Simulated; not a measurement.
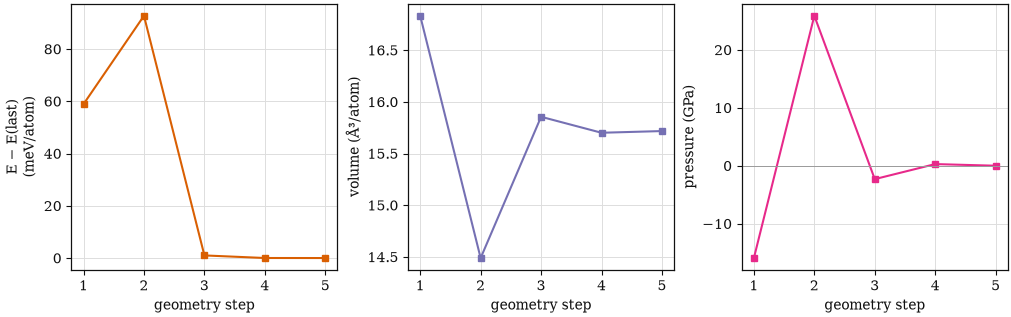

History of a geometry optimisation. Atoms and cell relax. A closing SCF on a freshly chosen basis isn't drawn.

```
crystal:
  lattice:
    - [3.22893902, 0.0, 0.0]
    - [0.0, 3.22893902, 0.0]
    - [0.0, 0.0, 3.22893902]
  atoms:
    - { symbol: Ta, position: [0.5, 0.5, 0.5] }
    - { symbol: Ru, position: [0.0, 0.0, 0.0] }
kpoints:
  mp_grid: { grid: [10, 10, 10] }
scf:
  occupations: { method: fermi_dirac, width: 0.05 }
hamiltonian:
  xc: r2scan
  pseudopotentials: { kind: all_electron, lapw: { basis_error: 0.001 } }
output:
  forces: true
  stress: true
relax:
  f_tol: 0.005
  max_steps: 80
  cell: {}
```

Command:
```bash
dft run input.yaml --threads 1 --pin off --max-ram 2048MiB --backend cpu --events-out ev --progress --plain --runs-dir out
```

> How did the optimisation end?

The optimisation met its thresholds at geometry 5, counting the start as the first. The energy fell by about 59 meV/atom from the first step to the last. Step 2 went uphill and was rejected by the line search. All forces vanish by symmetry, so only the cell moves.

> Was the starting cell too large or too small?

The volume shrinks from 16.8 to 15.7 Å³ per atom (−7 %), overshooting to 14.5 at step 2, as the pressure goes from −16 GPa to about 0 GPa. The start was expanded.

The calculation behind this (2 atoms in its input) needed 2.2 min of wall time on one thread of Arm Neoverse V1. The host was shared, so the time is rough. The program was a development build.
